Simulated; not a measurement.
# ZrV$_{3}$: geometry relaxation (part 1 of 2)

ZrV$_{3}$ (I4/mmm, 4 atoms in the cell), computed with DFT PBEsol, scalar-relativistic, plane waves, PAW, no spin polarisation.

The structure was made by swapping elements on the sites of another compound; it need not be a known phase. It belongs to a series of runs on one base structure; here: Ga -> V on all its sites, cell and atoms relaxed. Figures and captions count atoms from 1; the log counts them from 0 in places.

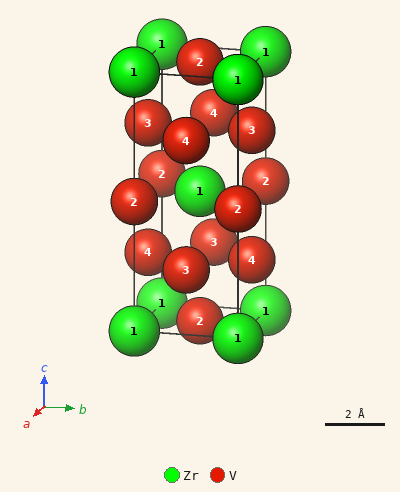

**Figure 1.** The input geometry (spheres-only view of the cell 2 times as large as that of the calculation, set on its symmetry axes, seen slightly off an axis; atoms are numbered from 1 in the order of the input). An atom can appear more than once, as a periodic image.

Input file:
```yaml
crystal:
  lattice:
    - [-1.8239741793, 1.8239741793, 4.5713014703]
    - [1.8239741793, -1.8239741793, 4.5713014703]
    - [1.8239741793, 1.8239741793, -4.5713014703]
  atoms:
    - { symbol: Zr, position: [0.0, 0.0, 0.0] }
    - { symbol: V, position: [0.5, 0.5, 0.0] }
    - { symbol: V, position: [0.75, 0.25, 0.5] }
    - { symbol: V, position: [0.25, 0.75, 0.5] }
basis:
  ecutwfc: 420
kpoints:
  mp_grid: { grid: [16, 16, 16] }
hamiltonian:
  xc: pbesol
scf:
  occupations: { method: gaussian, width: 0.1 }
output:
  forces: true
  stress: true
  eigenvalues: true
relax:
  adjacent_minimum: "off"
  f_tol: 0.01
  max_steps: 60
  cell: { stress_tol: 0.1 }
```

Run on 1 thread of Arm Neoverse V2, 24 GiB of memory available, shared host.

Launched with:
```bash
dft run input.yaml --threads 1 --pin off --max-ram 2560MiB --backend cpu --events-out ev --progress --plain --runs-dir out
```

What the program printed:
```
basis.fft_grid_basis auto: the FFT boxes are laid along the combinations [[1, 0, 1], [0, 1, 1], [0, 0, 1]] of the cell's own vectors, 3.648, 3.648 and 5.249 Å long. The dense box has 25×25×36 points. Along the cell's own vectors, as sized, it would have 36×36×36, 2.07 times as many. Of the 16 symmetry operations that the crystal satisfies within crystal.symmetry.tolerance (time reversal apart; of a slab, those that keep its plane) the dense box along the cell's own vectors carries 16, and the one as laid loses 12 of those. basis.fft_grid_basis: typed keeps the cell's own vectors: state it where this run's energies or levels are differenced outside the engine with another run's, or held beside a run that keeps those vectors.
Engine: dft, aarch64-unknown-linux-gnu
Pseudopotentials: kind: paw
Pseudopotential: Zr, paw, valence charge 12, recommended cutoff 420 eV (normal), Zr.paw
Pseudopotential: V, paw, valence charge 13, recommended cutoff 420 eV (normal), V.paw
Functional definition: PBEsol
  exchange = pbesol_x
  correlation = pbesol_c
Crystal: 4 atoms, lattice volume = 60.833 Å³
Basis set: ecut = 420 eV, 1195 PW (Γ), FFT grids on a1+a3, a2+a3, a3, exchange–correlation on 50×50×72 points (8 copies of the dense FFT grid, shifted against one another)
Bands: 31, of which v1, the nominal top of the filled ones, is band 26 counted from 1 (25 counted from 0)
Symmetry: 16 space group operations
Space group: I4/mmm (ITA 139), of the structure as read, at distance tolerance 3.9e-5 Å
k-points: 349 of 4096
Non-local potential: Zr, projectors of the file, l = 0: 3, l = 1: 2, l = 2: 2, l = 3: 2
Non-local potential: V, projectors of the file, l = 0: 3, l = 1: 2, l = 2: 3, l = 3: 1
PAW form: soft (Blöchl's): semilocal exchange-correlation on the pseudo side does not see the compensation charge
PAW frozen core: Zr, regenerated for the run's functional, and the local potential with it (the file was generated under x = pbe(κ = 0.804, μ = 0.2195149727645171), c = pbe(β = 0.06672455060314922))
PAW frozen core: V, regenerated for the run's functional, and the local potential with it (the file was generated under x = pbe(κ = 0.804, μ = 0.2195149727645171), c = pbe(β = 0.06672455060314922))
PAW one-centre angular grid: Zr, 590 points (default); XC on 64 Gauss nodes
PAW one-centre angular grid: V, 590 points (default); XC on 64 Gauss nodes
Initial density: superposition of atomic densities (neutral atoms: chi_scale 0, normalization atom), corrected by the library's trained network
Initial wavefunctions: pseudopotential atomic-orbital guess
Functional: x = pbesol(κ = 0.804, μ = 0.12345679012345678), c = pbesol(β = 0.046)
SCF iter   1: F=—  HF=-12783.329224 eV  |F-HF|=—  |Δ(HF+E_count)|=         —  Δρ=2.17e-2  dr2=5.00e-1  ethr=1.77e-3  ⟨swp⟩=4.0  Hψ=36687  notcnv=0
preconditioner: auto → Kerker (q_TF=auto, 2.649 Å⁻¹)  [metal: Δε(μ)=0.002 eV  Ē_g=2.828 eV  σ=0.100 eV  W_gap=0.01  n_scr=14 (ndim 8)  ℏωp=20.8 eV  f_vac=0.000  D(μ)=6.41/eV (n_scr^D=78)]
SCF iter   2: F=—  HF=-12783.300751 eV  |F-HF|=—  |Δ(HF+E_count)|=   2.85e-2  Δρ=9.18e-3  dr2=9.77e-2  ethr=9.80e-4  ⟨swp⟩=2.0  Hψ=15021  notcnv=0  defer=153
SCF iter   3: F=—  HF=-12783.294892 eV  |F-HF|=—  |Δ(HF+E_count)|=   5.86e-3  Δρ=1.17e-3  dr2=6.93e-4  ethr=1.91e-4  ⟨swp⟩=1.2  Hψ=10838  notcnv=0  defer=153
SCF iter   4: F=—  HF=-12783.294877 eV  |F-HF|=—  |Δ(HF+E_count)|=   1.57e-5  Δρ=4.40e-4  dr2=9.59e-5  ethr=1.36e-6  ⟨swp⟩=2.1  Hψ=13905  notcnv=0  defer=153
SCF iter   5: F=—  HF=-12783.294880 eV  |F-HF|=—  |Δ(HF+E_count)|=   3.57e-6  Δρ=1.01e-4  dr2=7.21e-6  ethr=1.88e-7  ⟨swp⟩=2.0  Hψ=13790  notcnv=0  defer=154
SCF iter   6: F=—  HF=-12783.294879 eV  |F-HF|=—  |Δ(HF+E_count)|=   9.46e-7  Δρ=3.64e-5  dr2=1.08e-6  ethr=1.41e-8  ⟨swp⟩=2.0  Hψ=13791  notcnv=0  defer=154
SCF iter   7: F=-12783.294879 eV  HF=-12783.294879 eV  |F-HF|=2.55e-8  |Δ(HF+E_count)|=   8.37e-8  Δρ=8.20e-6  dr2=3.24e-8  ethr=1.96e-10  ⟨swp⟩=4.8  Hψ=41707  notcnv=0
SCF 1 converged in 7 iterations: F = -12783.294879 eV  dr2 = 3.24e-8
  greatest PAW one-centre occupation: 1.000 electrons in one spin orbital (limit 2), on the V atom at site 3 (counted from 0), in its partial waves of l = 0
relax step   1: F+E_penalty+E_count = -12783.29487914 eV  Δ(F+E_penalty+E_count) = +0.000e0 eV  max|allowed force component| = 1.301e-18 eV/Å  Δτ_max = 0.0000 Å  P = -0.001 GPa  Ω = 60.833 Å³  (7 SCF iters, dr2 threshold 1.00e-7 eV, accepted)
Crystal: 4 atoms, lattice volume = 60.968 Å³
Initial density: handed on by an earlier stage of this run
Initial wavefunctions: those handed on with the density
iter 1 solved again at ethr=2.34e-6 eV; its pass at ethr=3.10e-3 eV (dr2=1.19e-3 eV) is discarded
SCF iter   1: F=—  HF=-12783.295332 eV  |F-HF|=—  |Δ(HF+E_count)|=         —  Δρ=1.18e-3  dr2=1.23e-3  ethr=2.34e-6  ⟨swp⟩=2.0  Hψ=52257  notcnv=0
preconditioner: auto → Kerker (q_TF=auto, 2.648 Å⁻¹)  [metal: Δε(μ)=0.001 eV  Ē_g=2.798 eV  σ=0.100 eV  W_gap=0.00  n_scr=14 (ndim 8)  ℏωp=20.7 eV  f_vac=0.000  D(μ)=6.54/eV (n_scr^D=102)]
SCF iter   2: F=—  HF=-12783.295248 eV  |F-HF|=—  |Δ(HF+E_count)|=   8.36e-5  Δρ=4.80e-4  dr2=2.04e-4  ethr=2.34e-6  ⟨swp⟩=1.1  Hψ=10877  notcnv=0
SCF iter   3: F=—  HF=-12783.295242 eV  |F-HF|=—  |Δ(HF+E_count)|=   6.56e-6  Δρ=1.32e-4  dr2=1.20e-5  ethr=4.00e-7  ⟨swp⟩=1.1  Hψ=10857  notcnv=0
SCF iter   4: F=—  HF=-12783.295240 eV  |F-HF|=—  |Δ(HF+E_count)|=   2.27e-6  Δρ=4.16e-5  dr2=9.81e-7  ethr=2.34e-8  ⟨swp⟩=2.0  Hψ=13779  notcnv=0
iter 5 did not close the SCF: its close was put off for the readings that it lacked (scf_convergence_deferred on its scf_iter line)
SCF iter   5: F=-12783.295239 eV  HF=-12783.295239 eV  |F-HF|=1.14e-7  |Δ(HF+E_count)|=   1.89e-7  Δρ=1.22e-5  dr2=1.29e-7  ethr=1.92e-9  ⟨swp⟩=2.1  Hψ=14128  notcnv=0
SCF iter   6: F=-12783.295239 eV  HF=-12783.295239 eV  |F-HF|=3.21e-9  |Δ(HF+E_count)|=   1.06e-8  Δρ=2.70e-6  dr2=4.86e-9  ethr=2.53e-10  ⟨swp⟩=2.0  Hψ=31710  notcnv=0
the search or the solves at the SCF's close seem to have found levels that the self-consistency loop had missed (the run counts 1). By its estimate they hold under 1e-12 electrons; where the run keeps them, the occupations were computed again with them
SCF 2 converged in 6 iterations: F = -12783.295239 eV  dr2 = 4.86e-9
relax step   2: F+E_penalty+E_count = -12783.29523932 eV  Δ(F+E_penalty+E_count) = -3.602e-4 eV  max|allowed force component| = 1.301e-18 eV/Å  Δτ_max = 0.0000 Å  P = -0.354 GPa  Ω = 60.968 Å³  energy of the carried Pulay correction = -5.467e-5 eV  (6 SCF iters, dr2 threshold 4.00e-7 eV, accepted)
Crystal: 4 atoms, lattice volume = 60.865 Å³
iter 1 solved again at ethr=2.19e-7 eV; its pass at ethr=3.10e-3 eV (dr2=1.12e-4 eV) is discarded
SCF iter   1: F=—  HF=-12783.295413 eV  |F-HF|=—  |Δ(HF+E_count)|=         —  Δρ=3.02e-4  dr2=1.16e-4  ethr=2.19e-7  ⟨swp⟩=1.5  Hψ=49849  notcnv=0
preconditioner: auto → Kerker (q_TF=auto, 2.649 Å⁻¹)  [metal: Δε(μ)=0.001 eV  Ē_g=2.805 eV  σ=0.100 eV  W_gap=0.01  n_scr=14 (ndim 8)  ℏωp=20.7 eV  f_vac=0.000  D(μ)=6.52/eV (n_scr^D=94)]
SCF iter   2: F=—  HF=-12783.295425 eV  |F-HF|=—  |Δ(HF+E_count)|=   1.18e-5  Δρ=1.26e-4  dr2=2.11e-5  ethr=2.19e-7  ⟨swp⟩=1.1  Hψ=10845  notcnv=0
iter 3 did not close the SCF: its close was put off for the readings that it lacked (scf_convergence_deferred on its scf_iter line)
SCF iter   3: F=-12783.295424 eV  HF=-12783.295424 eV  |F-HF|=1.09e-7  |Δ(HF+E_count)|=   8.06e-7  Δρ=1.68e-5  dr2=1.95e-7  ethr=4.13e-8  ⟨swp⟩=1.3  Hψ=11081  notcnv=0
iter 4 did not close the SCF: its close was put off for the readings that it lacked (scf_convergence_deferred on its scf_iter line)
SCF iter   4: F=-12783.295424 eV  HF=-12783.295424 eV  |F-HF|=9.12e-9  |Δ(HF+E_count)|=   2.47e-8  Δρ=7.46e-6  dr2=2.15e-8  ethr=3.82e-10  ⟨swp⟩=2.0  Hψ=13513  notcnv=0
iter 5 did not close the SCF: its close was put off for the readings that it lacked (scf_convergence_deferred on its scf_iter line)
SCF iter   5: F=-12783.295424 eV  HF=-12783.295424 eV  |F-HF|=8.51e-10  |Δ(HF+E_count)|=   1.32e-9  Δρ=1.37e-6  dr2=1.24e-9  ethr=4.22e-11  ⟨swp⟩=2.0  Hψ=13653  notcnv=0
SCF iter   6: F=-12783.295424 eV  HF=-12783.295424 eV  |F-HF|=1.89e-10  |Δ(HF+E_count)|=  5.64e-11  Δρ=4.94e-7  dr2=2.25e-10  ethr=2.43e-12  ⟨swp⟩=1.1  Hψ=25837  notcnv=0
SCF 3 converged in 6 iterations: F = -12783.295424 eV  dr2 = 2.25e-10
relax step   3: F+E_penalty+E_count = -12783.29542424 eV  Δ(F+E_penalty+E_count) = -1.849e-4 eV  max|allowed force component| = 8.674e-18 eV/Å  Δτ_max = 0.0000 Å  P = -0.101 GPa  Ω = 60.865 Å³  energy of the carried Pulay correction = -2.004e-5 eV  (6 SCF iters, dr2 threshold 3.63e-7 eV, accepted)
Crystal: 4 atoms, lattice volume = 60.824 Å³
iter 1 solved again at ethr=9.76e-8 eV; its pass at ethr=3.10e-3 eV (dr2=4.98e-5 eV) is discarded
SCF iter   1: F=—  HF=-12783.295439 eV  |F-HF|=—  |Δ(HF+E_count)|=         —  Δρ=2.04e-4  dr2=5.08e-5  ethr=9.76e-8  ⟨swp⟩=2.6  Hψ=51499  notcnv=0
preconditioner: auto → Kerker (q_TF=auto, 2.649 Å⁻¹)  [metal: Δε(μ)=0.004 eV  Ē_g=2.807 eV  σ=0.100 eV  W_gap=0.02  n_scr=14 (ndim 8)  ℏωp=20.8 eV  f_vac=0.000  D(μ)=6.52/eV (n_scr^D=94)]
SCF iter   2: F=—  HF=-12783.295464 eV  |F-HF|=—  |Δ(HF+E_count)|=   2.50e-5  Δρ=8.79e-5  dr2=9.60e-6  ethr=9.76e-8  ⟨swp⟩=1.0  Hψ=10824  notcnv=0
SCF iter   3: F=—  HF=-12783.295455 eV  |F-HF|=—  |Δ(HF+E_count)|=   9.31e-6  Δρ=1.11e-5  dr2=8.76e-8  ethr=1.88e-8  ⟨swp⟩=1.1  Hψ=10900  notcnv=0
iter 4 did not close the SCF: its close was put off for the readings that it lacked (scf_convergence_deferred on its scf_iter line)
SCF iter   4: F=-12783.295455 eV  HF=-12783.295455 eV  |F-HF|=6.22e-9  |Δ(HF+E_count)|=   1.82e-8  Δρ=4.72e-6  dr2=1.12e-8  ethr=1.72e-10  ⟨swp⟩=2.0  Hψ=13776  notcnv=0
iter 5 did not close the SCF: its close was put off for the readings that it lacked (scf_convergence_deferred on its scf_iter line)
SCF iter   5: F=-12783.295455 eV  HF=-12783.295455 eV  |F-HF|=1.71e-9  |Δ(HF+E_count)|=   2.30e-9  Δρ=1.58e-6  dr2=2.08e-9  ethr=2.20e-11  ⟨swp⟩=2.0  Hψ=14350  notcnv=0
SCF iter   6: F=-12783.295455 eV  HF=-12783.295455 eV  |F-HF|=1.71e-10  |Δ(HF+E_count)|=  9.82e-11  Δρ=4.96e-7  dr2=2.12e-10  ethr=4.07e-12  ⟨swp⟩=1.7  Hψ=28699  notcnv=0
SCF 4 converged in 6 iterations: F = -12783.295455 eV  dr2 = 2.12e-10
relax step   4: F+E_penalty+E_count = -12783.29545469 eV  Δ(F+E_penalty+E_count) = -3.045e-5 eV  max|allowed force component| = 3.253e-19 eV/Å  Δτ_max = 0.0000 Å  P = +0.001 GPa  Ω = 60.824 Å³  energy of the carried Pulay correction = -6.588e-6 eV  (6 SCF iters, dr2 threshold 3.69e-8 eV, accepted)
Initial wavefunctions: pseudopotential atomic-orbital guess (no wavefunctions were taken with the density)
iter 1 solved again at ethr=9.68e-8 eV; its pass at ethr=3.10e-3 eV (dr2=4.94e-5 eV) is discarded
SCF iter   1: F=—  HF=-12783.295447 eV  |F-HF|=—  |Δ(HF+E_count)|=         —  Δρ=4.42e-6  dr2=1.57e-9  ethr=9.68e-8  ⟨swp⟩=3.0  Hψ=63027  notcnv=0
eigensolver tolerance schedule: the retry pair's looser diagonalisation over-reported the residual by 31436.38 of it (diagonalisation noise at 52.71 of the residual, at the tolerance the schedule requests for it); recorded, not acted on — ethr = c·dr2/N_el stays at c = 1.0e-1
SCF iter   2: F=—  HF=-12783.295465 eV  |F-HF|=—  |Δ(HF+E_count)|=   1.80e-5  Δρ=2.36e-6  dr2=4.03e-10  ethr=3.08e-12  ⟨swp⟩=3.1  Hψ=26977  notcnv=0
iter 3 did not close the SCF: its close was put off for the readings that it lacked (scf_convergence_deferred on its scf_iter line)
SCF iter   3: F=-12783.295465 eV  HF=-12783.295465 eV  |F-HF|=1.09e-11  |Δ(HF+E_count)|=  9.75e-10  Δρ=3.61e-7  dr2=3.29e-11  ethr=1.00e-12  ⟨swp⟩=2.1  Hψ=14882  notcnv=0
iter 4 did not close the SCF: its close was put off for the readings that it lacked (scf_convergence_deferred on its scf_iter line)
SCF iter   4: F=-12783.295465 eV  HF=-12783.295465 eV  |F-HF|=1.82e-12  |Δ(HF+E_count)|=  1.09e-11  Δρ=8.87e-8  dr2=1.33e-12  ethr=1.00e-12  ⟨swp⟩=1.0  Hψ=10819  notcnv=0
iter 5 did not close the SCF: its close was put off for the readings that it lacked (scf_convergence_deferred on its scf_iter line)
SCF iter   5: F=-12783.295465 eV  HF=-12783.295465 eV  |F-HF|=1.82e-12  |Δ(HF+E_count)|=  1.82e-12  Δρ=3.58e-8  dr2=4.55e-13  ethr=1.00e-12  ⟨swp⟩=1.0  Hψ=10819  notcnv=0
iter 6 did not close the SCF: its close was put off for the readings that it lacked (scf_convergence_deferred on its scf_iter line)
SCF iter   6: F=-12783.295465 eV  HF=-12783.295465 eV  |F-HF|=0.00e0  |Δ(HF+E_count)|=    0.00e0  Δρ=5.62e-9  dr2=1.48e-14  ethr=1.00e-12  ⟨swp⟩=1.0  Hψ=10819  notcnv=0
SCF iter   7: F=-12783.295465 eV  HF=-12783.295465 eV  |F-HF|=1.82e-12  |Δ(HF+E_count)|=  1.82e-12  Δρ=1.44e-9  dr2=9.44e-16  ethr=1.00e-12  ⟨swp⟩=1.1  Hψ=23083  notcnv=0
SCF 5 converged in 7 iterations: F = -12783.295465 eV  dr2 = 9.44e-16
relax step   5: F+E_penalty+E_count = -12783.29546467 eV  Δ(F+E_penalty+E_count) = -9.977e-6 eV  max|allowed force component| = 4.879e-19 eV/Å  Δτ_max = 0.0000 Å  P = +0.001 GPa  Ω = 60.824 Å³  stress off target by 4.93e-3 GPa  SCF on the basis re-selected at this cell (its energy is not comparable with the rows above)  (7 SCF iters)
```

The PBEsol cell relaxation behind this (4 atoms in its input) took 2.5 min of wall time on one thread of Arm Neoverse V2. The machine was shared, so the time is rough. The program was a development build.
